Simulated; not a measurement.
# Mg interstitial in CaF₂: how the atoms around it move

A Mg interstitial in CaF₂, a crystal with space group Fm3̄m: charge state +2, in a supercell of 82 atoms. The atoms were relaxed with PBEsol.

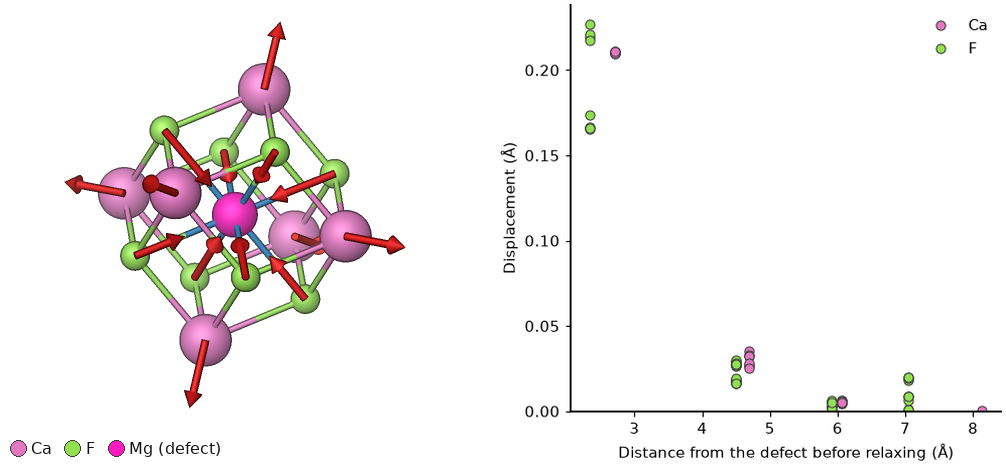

Left: the surroundings of the defect before relaxing, with arrows 7 times as long as the displacements. Right: how far each other atom moves.

The nearest neighbours of the Mg atom are eight F. Their distance from it shrinks from 2.35 to 2.15 Å on average. They don't all do so alike: afterwards they lie between 2.12 and 2.18 Å away. The largest displacement of another atom is 0.23 Å; beyond 5.7 Å, half the shortest distance between a defect and its periodic image, no atom moves by more than 0.03 Å.

Cost of the run (relaxation of atoms, PBEsol, Ca27MgF54, 82 atoms, charge +2, k-mesh 1×1×1, cutoff 420 eV): 2 min of wall time on 4 threads of Arm Neoverse V1, shared host.
